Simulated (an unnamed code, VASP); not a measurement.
**FeI2: VASP beside the unnamed code**

Wanted: the spread between two codes on one cell, functional and k mesh.

Program: the unnamed code. Level of theory: plane waves, with VASP 6.6.1 beside it; single point at PBE, DFT+U. Results are calculated unless marked as measured.

The database entry behind the starting cell has ideal inner coordinates that were not refined, so it need not match the best structure at ambient conditions.

## 1. The structure

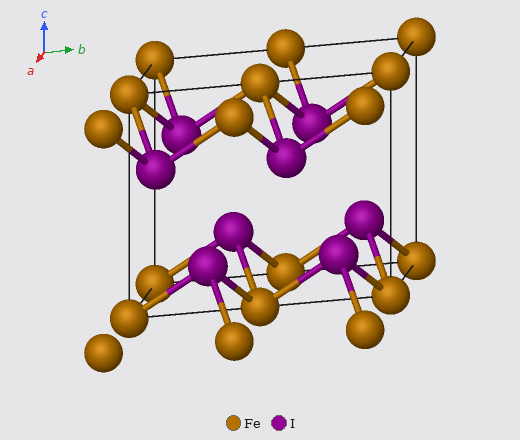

Start, viewed slightly off an axis; iron orange, iodine purple. 2×1×1 cells are drawn. Bonds to atoms that aren't drawn are left out. Some periodic images of atoms are drawn too.

Coordinates:

```
Fe I
1.0
     4.04000    0.00000    0.00000
    -4.04000    6.99749    0.00000
     0.00000    0.00000    6.75000
Fe I
2 4
Direct
  0.00000 0.00000 0.00000
  0.00000 0.50000 0.00000
  0.33333 0.33333 0.25000
  0.33333 0.83333 0.25000
  0.66667 0.16667 0.75000
  0.66667 0.66667 0.75000
```

## 2. VASP: single point, PBE, DFT+U

With cell and atoms fixed, the geometry can't cause a difference; cores, projectors, grids and the points listed under the comparison can.

Lines of VASP's logs that name or quote its potential files are left out.

The input, INCAR:

```
SYSTEM = FeI2
PREC = Accurate
ENCUT = 350
EDIFF = 1E-06
NELM = 150
ISMEAR = -1
SIGMA = 0.1
LREAL = .FALSE.
ALGO = Normal
GGA = PE
NBANDS = 31
ISPIN = 2
MAGMOM = 4 -4 0 0 0 0
LDAU = .TRUE.
LDAUTYPE = 2
LDAUL = 2 -1
LDAUU = 4.5 0
LDAUJ = 0 0
LDAUPRINT = 1
LASPH = .TRUE.
LMAXMIX = 4
LORBIT = 11
LWAVE = .FALSE.
LCHARG = .TRUE.
KPAR = 4
AMIX = 0.2
BMIX = 1E-04
AMIX_MAG = 0.8
BMIX_MAG = 1E-04
```

The input, POSCAR:

```
FeI2
1.0
    4.0400000000      0.0000000000      0.0000000000
   -4.0400000000      6.9974852626      0.0000000000
    0.0000000000      0.0000000000      6.7500000000
Fe I
2 4
Direct
    0.0000000000      0.0000000000      0.0000000000
    0.0000000000      0.5000000000      0.0000000000
    0.3333333333      0.3333333334      0.2500000000
    0.3333333333      0.8333333333      0.2500000000
    0.6666666667      0.1666666666      0.7500000000
    0.6666666667      0.6666666666      0.7500000000
```

The input, KPOINTS:

```
Automatic mesh
0
Gamma
6 3 4
0 0 0
```

The projector-augmented-wave data sets are Fe and I (PBE family, release 64).

Command:

```bash
$ mpirun -np 4 vasp_std
```

Numbers of over 12 decimals in the logs are rounded to 6 here.

The log of the run:

```text
[banner, memory and clock lines left out]
running    4 mpi-ranks, on    1 nodes
 distrk:  each k-point on    1 cores,    4 groups
 distr:  one band on    1 cores,    1 groups

 POSCAR found type information on POSCAR FeI
 POSCAR found :  2 types and       6 ions
 LDA part: xc-table for (Slater+PW92), standard interpolation
 POSCAR, INCAR and KPOINTS ok, starting setup
 FFT: planning ... GRIDC
 FFT: planning ... GRID_SOFT
 FFT: planning ... GRID
 WAVECAR not read
 entering main loop
       N       E                     dE             d eps       ncg     rms          rms(c)
DAV:   1     0.275261703547E+03    0.27526E+03   -0.13368E+04  3472   0.902E+02
DAV:   2     0.129143363519E+02   -0.26235E+03   -0.25129E+03  3542   0.236E+02
DAV:   3    -0.187726596299E+02   -0.31687E+02   -0.30915E+02  4475   0.934E+01
DAV:   4    -0.201377702865E+02   -0.13651E+01   -0.13589E+01  4657   0.226E+01
DAV:   5    -0.201772810124E+02   -0.39511E-01   -0.39476E-01  4543   0.389E+00    0.165E+01
DAV:   6    -0.176321614960E+02    0.25451E+01   -0.13631E+01  4455   0.739E+01    0.147E+01
DAV:   7    -0.180482280164E+02   -0.41607E+00   -0.34607E+00  3990   0.809E+00    0.115E+01
DAV:   8    -0.192940073667E+02   -0.12458E+01   -0.12086E+00  4959   0.882E+00    0.803E+00
DAV:   9    -0.197364057845E+02   -0.44240E+00   -0.84613E-01  4963   0.105E+01    0.476E+00
DAV:  10    -0.199556054794E+02   -0.21920E+00   -0.21082E-01  4697   0.388E+00    0.168E+00
DAV:  11    -0.201000417736E+02   -0.14444E+00   -0.92933E-02  5584   0.656E+00    0.844E-01
DAV:  12    -0.201204040847E+02   -0.20362E-01   -0.27650E-02  4734   0.167E+00    0.578E-01
DAV:  13    -0.201229935971E+02   -0.25895E-02   -0.40066E-03  4796   0.649E-01    0.252E-01
DAV:  14    -0.201248522186E+02   -0.18586E-02   -0.14971E-03  4999   0.449E-01    0.107E-01
[...]
DAV:  43    -0.201258078182E+02    0.17207E-04   -0.37191E-05  5652   0.492E-02    0.376E-02
DAV:  44    -0.201258106959E+02   -0.28777E-05   -0.18726E-06  3533   0.104E-02    0.372E-02
DAV:  45    -0.201258198562E+02   -0.91603E-05   -0.13638E-03  5800   0.332E-01    0.377E-02
DAV:  46    -0.201259212914E+02   -0.10144E-03   -0.11589E-03  5856   0.305E-01    0.290E-02
DAV:  47    -0.201250846424E+02    0.83665E-03   -0.15770E-02  5506   0.115E+00    0.515E-02
DAV:  48    -0.201262554225E+02   -0.11708E-02   -0.86038E-04  3493   0.207E-01    0.262E-02
DAV:  49    -0.201262870866E+02   -0.31664E-04   -0.57265E-05  5288   0.737E-02    0.239E-02
DAV:  50    -0.201262876765E+02   -0.58993E-06   -0.47488E-06  4454   0.198E-02
   1 F= -.20126288E+02 E0= -.20126275E+02  d E =-.250978E-04  mag=     0.0000
```

Hardware: 4 MPI ranks of AMD EPYC 7R43 (Zen 3), shared host.

Parts of OUTCAR (step 2):

```text
ion  position               nearest neighbor table
   1  0.000  0.000  0.000-   5 2.88   4 2.88   5 2.88   4 2.88   6 2.88   3 2.88
   2  0.000  0.500  0.000-   3 2.88   6 2.88   4 2.88   6 2.88   3 2.88   5 2.88
   3  0.333  0.333  0.250-   2 2.88   2 2.88   1 2.88
   4  0.333  0.833  0.250-   2 2.88   1 2.88   1 2.88
   5  0.667  0.167  0.750-   1 2.88   1 2.88   2 2.88
   6  0.667  0.667  0.750-   2 2.88   2 2.88   1 2.88

  LATTYP: Found a simple orthorhombic cell.
 ALAT       =     4.0400000000
 B/A-ratio  =     1.6707920792
 C/A-ratio  =     1.7320508076

 Subroutine GETGRP returns: Found  4 space group operations
 (whereof  4 operations were pure point group operations)

The static configuration has the point symmetry C_2h.

 Found     28 irreducible k-points:

   k-points           NKPTS =     28   k-points in BZ     NKDIM =     28   number of bands    NBANDS=     31

   dimension x,y,z NGX =    28 NGY =   50 NGZ =   42
   dimension x,y,z NGXF=    56 NGYF=  100 NGZF=   84

   ENCUT  =  350.0 eV  25.72 Ry    5.07 a.u.   6.16 12.33 10.30*2*pi/ulx,y,z

   NELECT =      44.0000    total number of electrons

 k-points in reciprocal lattice and weights: Automatic mesh
   0.00000000  0.00000000  0.00000000       0.014
   0.16666667 -0.00000000  0.00000000       0.056
   0.33333333  0.00000000  0.00000000       0.056
   0.50000000  0.00000000  0.00000000       0.014
   0.00000000  0.33333333  0.00000000       0.028
   0.16666667  0.33333333  0.00000000       0.028
   0.50000000  0.33333333  0.00000000       0.028
  -0.33333333  0.33333333  0.00000000       0.028
   0.00000000  0.00000000  0.25000000       0.028
[...]
0.50000000  0.33333333  0.50000000       0.028
  -0.33333333  0.33333333  0.50000000       0.028

atom =   1  type =  1  l = 2

 onsite density matrix

spin component  1

  0.9631  0.0000  0.0000 -0.0100  0.0000
  0.0000  0.9718  0.0008 -0.0000 -0.0133
  0.0000  0.0008  0.9565 -0.0000  0.0011
 -0.0100 -0.0000 -0.0000  0.9716 -0.0000
  0.0000 -0.0133  0.0011 -0.0000  0.9605

spin component  2

  0.0332  0.0000  0.0000 -0.0306  0.0000
  0.0000  0.3431 -0.1359  0.0000  0.3216
  0.0000 -0.1359  0.0984  0.0000 -0.2247
 -0.0306  0.0000  0.0000  0.0740  0.0000
  0.0000  0.3216 -0.2247  0.0000  0.6549

 occupancies and eigenvectors

  o =  0.0162  v =  0.0000  0.0000  0.0000  0.0000  0.0000 -0.0000  0.1313  0.9540 -0.0000  0.2696      0.0000  0.0000  0.0000  0.0000  0.0000  0.0000  0.0000  0.0000  0.0000  0.0000
  o =  0.0168  v =  0.0000  0.0000  0.0000  0.0000  0.0000  0.8814  0.0000  0.0000  0.4723  0.0000      0.0000  0.0000  0.0000  0.0000  0.0000  0.0000  0.0000  0.0000  0.0000  0.0000
  o =  0.0904  v =  0.0000  0.0000  0.0000  0.0000  0.0000 -0.4723  0.0000  0.0000  0.8814 -0.0000      0.0000  0.0000  0.0000  0.0000  0.0000  0.0000  0.0000  0.0000  0.0000  0.0000
  o =  0.1417  v =  0.0000  0.0000  0.0000  0.0000  0.0000 -0.0000 -0.8528 -0.0300  0.0000  0.5214      0.0000  0.0000  0.0000  0.0000  0.0000  0.0000  0.0000  0.0000  0.0000  0.0000
  o =  0.9385  v =  0.0000  0.0000  0.0000  0.0000  0.0000  0.0000  0.5054 -0.2983  0.0000  0.8096      0.0000  0.0000  0.0000  0.0000  0.0000  0.0000  0.0000  0.0000  0.0000  0.0000
  o =  0.9514  v =  0.0000 -0.5327  0.2639 -0.0000 -0.8041  0.0000  0.0000  0.0000  0.0000  0.0000      0.0000  0.0000  0.0000  0.0000  0.0000  0.0000  0.0000  0.0000  0.0000  0.0000
  o =  0.9564  v = -0.8336  0.0000  0.0000 -0.5524  0.0000  0.0000  0.0000  0.0000  0.0000  0.0000      0.0000  0.0000  0.0000  0.0000  0.0000  0.0000  0.0000  0.0000  0.0000  0.0000
  o =  0.9569  v =  0.0000 -0.1434 -0.9645 -0.0000 -0.2216  0.0000  0.0000  0.0000  0.0000  0.0000      0.0000  0.0000  0.0000  0.0000  0.0000  0.0000  0.0000  0.0000  0.0000  0.0000
  o =  0.9782  v = -0.5524 -0.0000 -0.0000  0.8336 -0.0000  0.0000  0.0000  0.0000  0.0000  0.0000      0.0000  0.0000  0.0000  0.0000  0.0000  0.0000  0.0000  0.0000  0.0000  0.0000
  o =  0.9806  v =  0.0000 -0.8341 -0.0028  0.0000  0.5517  0.0000  0.0000  0.0000  0.0000  0.0000      0.0000  0.0000  0.0000  0.0000  0.0000  0.0000  0.0000  0.0000  0.0000  0.0000

atom =   2  type =  1  l = 2

[...]
o =  0.0168  v =  0.8814  0.0000  0.0000  0.4723  0.0000  0.0000  0.0000  0.0000  0.0000  0.0000      0.0000  0.0000  0.0000  0.0000  0.0000  0.0000  0.0000  0.0000  0.0000  0.0000
  o =  0.0904  v =  0.4723 -0.0000 -0.0000 -0.8814 -0.0000  0.0000  0.0000  0.0000  0.0000  0.0000      0.0000  0.0000  0.0000  0.0000  0.0000  0.0000  0.0000  0.0000  0.0000  0.0000
  o =  0.1417  v =  0.0000 -0.8528 -0.0300  0.0000  0.5214  0.0000  0.0000  0.0000  0.0000  0.0000      0.0000  0.0000  0.0000  0.0000  0.0000  0.0000  0.0000  0.0000  0.0000  0.0000
  o =  0.9385  v = -0.0000 -0.5054  0.2983 -0.0000 -0.8096  0.0000  0.0000  0.0000  0.0000  0.0000      0.0000  0.0000  0.0000  0.0000  0.0000  0.0000  0.0000  0.0000  0.0000  0.0000
  o =  0.9514  v =  0.0000  0.0000  0.0000  0.0000  0.0000  0.0000 -0.5327  0.2639 -0.0000 -0.8041      0.0000  0.0000  0.0000  0.0000  0.0000  0.0000  0.0000  0.0000  0.0000  0.0000
  o =  0.9564  v =  0.0000  0.0000  0.0000  0.0000  0.0000 -0.8336 -0.0000 -0.0000 -0.5524 -0.0000      0.0000  0.0000  0.0000  0.0000  0.0000  0.0000  0.0000  0.0000  0.0000  0.0000
  o =  0.9569  v =  0.0000  0.0000  0.0000  0.0000  0.0000 -0.0000  0.1434  0.9645 -0.0000  0.2216      0.0000  0.0000  0.0000  0.0000  0.0000  0.0000  0.0000  0.0000  0.0000  0.0000
  o =  0.9782  v =  0.0000  0.0000  0.0000  0.0000  0.0000 -0.5524 -0.0000 -0.0000  0.8336  0.0000      0.0000  0.0000  0.0000  0.0000  0.0000  0.0000  0.0000  0.0000  0.0000  0.0000
  o =  0.9806  v =  0.0000  0.0000  0.0000  0.0000  0.0000 -0.0000  0.8341  0.0028  0.0000 -0.5517      0.0000  0.0000  0.0000  0.0000  0.0000  0.0000  0.0000  0.0000  0.0000  0.0000

 average (electrostatic) potential at core
       1 -46.5414       2 -46.5414       3 -91.8404       4 -91.8404       5 -91.8404
       6 -91.8404

 E-fermi :   4.2871

 spin component 1
 k-point     1 :       0.0000    0.0000    0.0000
  band No.  band energies     occupation
    ...
     18       2.9050      1.00000
     19       2.9747      1.00000
     20       3.0537      1.00000
     21       3.0900      0.99999
     22       3.0941      0.99999
     23       5.6581      0.00000
     24       5.7577      0.00000
     25       5.8648      0.00000
     26       6.7201      0.00000
     27       6.9240      0.00000
    ...

 k-point     2 :       0.1667   -0.0000    0.0000
  band No.  band energies     occupation
    ...
     18       2.1826      1.00000
     19       2.2945      1.00000
     20       2.5792      1.00000
     21       2.9202      1.00000
     22       3.0919      0.99999
     23       5.6088      0.00000
     24       5.8025      0.00000
     25       5.8423      0.00000
     26       6.8052      0.00000
     27       7.0755      0.00000
    ...

 k-point     3 :       0.3333    0.0000    0.0000
  band No.  band energies     occupation
    ...
     18       1.7775      1.00000
     19       2.0763      1.00000
     20       2.1431      1.00000
     21       2.6471      1.00000
     22       2.9450      1.00000
     23       5.5069      0.00001
     24       5.6925      0.00000
     25       5.9101      0.00000
     26       6.6260      0.00000
     27       7.2714      0.00000
    ...

 k-point     4 :       0.5000    0.0000    0.0000
  band No.  band energies     occupation
    ...
     18       1.6578      1.00000
     19       1.8527      1.00000
     20       1.9345      1.00000
     21       2.7013      1.00000
     22       2.9372      1.00000
     23       5.3962      0.00002
     24       5.5512      0.00000
     25       5.9278      0.00000
     26       6.4071      0.00000
     27       7.2772      0.00000
    ...

 k-point     5 :       0.0000    0.3333    0.0000
  band No.  band energies     occupation
    ...
     18       2.3123      1.00000
     19       2.6026      1.00000
     20       2.6565      1.00000
     21       2.9918      1.00000
     22       3.2872      0.99995
     23       5.6225      0.00000
     24       5.8846      0.00000
     25       5.9012      0.00000
     26       6.9009      0.00000
     27       7.2085      0.00000
    ...

 k-point     6 :       0.1667    0.3333    0.0000
  band No.  band energies     occupation
    ...
     18       2.0102      1.00000
     19       2.4771      1.00000
     20       2.6105      1.00000
     21       2.7577      1.00000
     22       2.9298      1.00000
     23       5.6507      0.00000
     24       5.7680      0.00000
     25       5.9765      0.00000
     26       6.7535      0.00000
     27       7.6175      0.00000
    ...

  Total        1.8669167      0.7730438      0.2147228      0.0000000     -0.3018420      0.0000000
  in kB       15.6750303      6.4906409      1.8028587      0.0000000     -2.5343299      0.0000000
  external PRESSURE =       7.9895099 kB  Pullay stress =       0.0000000 kB

  energy-cutoff  :      350.00
  volume of cell :      190.82
      direct lattice vectors                 reciprocal lattice vectors
     4.040000000  0.000000000  0.000000000     0.247524752  0.142908482  0.000000000
    -4.040000000  6.997485263  0.000000000     0.000000000  0.142908482  0.000000000
     0.000000000  0.000000000  6.750000000     0.000000000  0.000000000  0.148148148

 POSITION                                       TOTAL-FORCE (eV/Angst)
 -----------------------------------------------------------------------------------
      0.00000      0.00000      0.00000         0.000000     -0.000000      0.000000
     -2.02000      3.49874      0.00000        -0.000000     -0.000000      0.000000
     -0.00000      2.33250      1.68750        -0.000000     -0.034414     -0.301661
     -2.02000      5.83124      1.68750        -0.000000     -0.034414     -0.301661
      2.02000      1.16625      5.06250         0.000000      0.034414      0.301661
      0.00000      4.66499      5.06250         0.000000      0.034414      0.301661
 -----------------------------------------------------------------------------------
    total drift:                               -0.000000      0.000000      0.000000

  FREE ENERGIE OF THE ION-ELECTRON SYSTEM (eV)
  ---------------------------------------------------
  free  energy   TOTEN  =       -20.1262876765 eV

  energy  without entropy=      -20.1262625787  energy(sigma->0) =      -20.12627513

 total charge
# of ion       s       p       d       tot
------------------------------------------
    1        0.288   0.261   6.011   6.560
    2        0.288   0.261   6.011   6.560
    3        1.511   2.791   0.018   4.321
    4        1.511   2.791   0.018   4.321
    5        1.511   2.791   0.018   4.321
    6        1.511   2.791   0.018   4.321
--------------------------------------------------
tot          6.620  11.686  12.096  30.402

 magnetization (x)
# of ion       s       p       d       tot
------------------------------------------
    1        0.029   0.020   3.616   3.665
    2       -0.029  -0.020  -3.616  -3.665
    3       -0.002  -0.008  -0.000  -0.010
    4        0.002   0.008   0.000   0.010
    5        0.002   0.008   0.000   0.010
    6       -0.002  -0.008  -0.000  -0.010
--------------------------------------------------
tot          0.000   0.000   0.000   0.000

[... 1 further part left out ...]
```

The run ends at a pressure of 0.80 GPa, with forces up to 0.30 eV/Å.

(Continued in part 2 of 2.)

[Lines on the potential files, build, host, timing and source positions are cut from VASP's logs without a mark.]

[Logs are printed without paths, hosts, clocks, repeated set-up lines and the standing remarks that a program may print on its own settings, such as how far it seeks lower states.]

[Hosts, paths, dates, database ids (printed as entryN), source tags and the programs' standing remarks are cut or masked in the printed files.]
